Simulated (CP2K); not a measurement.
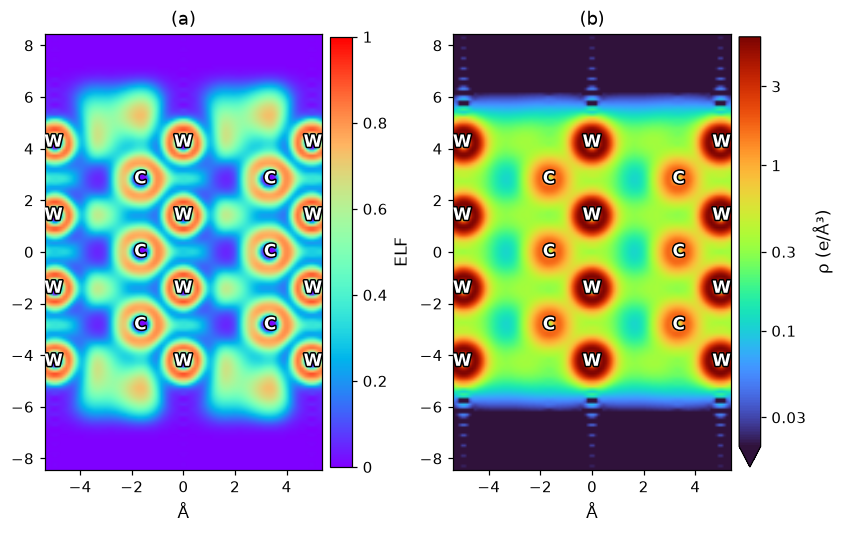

Figure. W4C3 (slab). (a) ELF; (b) valence electron density on the (110) plane of the calculation cell, a cut from vacuum to vacuum.

Not relaxed (largest force 0.8 eV/Å).

All numbers below come from CP2K, Kohn-Sham DFT of a periodic cell, PBE, GTH-PBE with UZH-TZVP basis.

Core electrons are replaced by pseudopotentials, and the valence fields are smoothed inside the atomic spheres.

Input

```
&GLOBAL
  PROJECT w4c3_workfunction
  RUN_TYPE ENERGY_FORCE
  PRINT_LEVEL LOW
&END GLOBAL
&FORCE_EVAL
  METHOD QS
  &DFT
    BASIS_SET_FILE_NAME BASIS_MOLOPT_UZH
    POTENTIAL_FILE_NAME POTENTIAL_UZH
    &MGRID
      CUTOFF 450
      REL_CUTOFF 60
      NGRIDS 4
    &END MGRID
    &QS
      METHOD GPW
      EPS_DEFAULT 1.0E-10
    &END QS
    &KPOINTS
      SCHEME MONKHORST-PACK 11 11 1
      GAMMA_CENTERED T
      SYMMETRY T
      SYMMETRY_BACKEND SPGLIB
    &END KPOINTS
    &SCF
      SCF_GUESS ATOMIC
      EPS_SCF 1.0E-6
      MAX_SCF 100
      ADDED_MOS 32
      CHOLESKY OFF
      EPS_EIGVAL 1.0E-7
      &DIAGONALIZATION ON
        ALGORITHM STANDARD
      &END DIAGONALIZATION
      &MIXING ON
        METHOD BROYDEN_MIXING
        ALPHA 0.2
        BETA 1.5
        NBUFFER 8
      &END MIXING
      &SMEAR ON
        METHOD FERMI_DIRAC
        ELECTRONIC_TEMPERATURE [K] 580.226
      &END SMEAR
    &END SCF
    &XC
      &XC_FUNCTIONAL PBE
      &END XC_FUNCTIONAL
    &END XC
    &PRINT
      &KPOINTS ON
      &END KPOINTS
      &MULLIKEN ON
      &END MULLIKEN
      &MO ON
        ENERGIES T
        OCCUPATION_NUMBERS T
        &EACH
          QS_SCF 0
        &END EACH
        ADD_LAST NUMERIC
      &END MO
      &LOWDIN ON
      &END LOWDIN
      &HIRSHFELD ON
        SHAPE_FUNCTION DENSITY
      &END HIRSHFELD
      &E_DENSITY_CUBE ON
        STRIDE 1
      &END E_DENSITY_CUBE
      &V_HARTREE_CUBE ON
        STRIDE 1
      &END V_HARTREE_CUBE
      &ELF_CUBE ON
        STRIDE 1
      &END ELF_CUBE
    &END PRINT
  &END DFT
  &SUBSYS
    &CELL
      ABC 2.9005014360 2.9005014360 23.4870000000
      ALPHA_BETA_GAMMA 90.0000000000 90.0000000000 119.9999999999
      PERIODIC XYZ
    &END CELL
    &COORD
      SCALED
      W   0.0000000000 0.0000000000 0.3193255844
      C   0.6666666667 0.3333333334 0.3795503896
      W   0.0000000000 0.0000000000 0.4397751948
      C   0.6666666667 0.3333333334 0.5000000000
      W   0.0000000000 0.0000000000 0.5602248052
      C   0.6666666667 0.3333333334 0.6204496104
      W   0.0000000000 0.0000000000 0.6806744156
    &END COORD
    &KIND W
      BASIS_SET TZVP-MOLOPT-PBE-GTH-q14
      POTENTIAL GTH-PBE-q14
    &END KIND
    &KIND C
      BASIS_SET TZVP-MOLOPT-PBE-GTH-q4
      POTENTIAL GTH-PBE-q4
    &END KIND
    &PRINT
      &ATOMIC_COORDINATES ON
      &END ATOMIC_COORDINATES
      &CELL ON
      &END CELL
    &END PRINT
  &END SUBSYS
  &PRINT
    &FORCES ON
    &END FORCES
  &END PRINT
&END FORCE_EVAL
```

Run with:

```sh
OMP_NUM_THREADS=1 mpirun -n 2 cp2k.psmp -i w4c3_workfunction.inp -o w4c3_workfunction.out
```

Q: Describe what can be read from this map.

A: Atoms in the plane: W and C. W–C (2.19 Å): the density is about 0.66 e/Å³ at the midpoint; the ELF peaks at about 0.80 in the valence shell of C, 0.7 Å from its nucleus, and is about 0.30 at the midpoint. W–W (2.83 Å): ρ at the midpoint is about 0.33 e/Å³; the ELF is about 0.30 at the midpoint (no localised pair shows between them). The density dies away to nearly zero in the vacuum. The features right at W lie inside the core regions, where the map follows smoothed inner orbitals and isn't to be read closely.

The CP2K run behind this needed 1.9 min (wall time) on 2 MPI ranks of Arm Neoverse V2. The host was shared, so the time is rough.
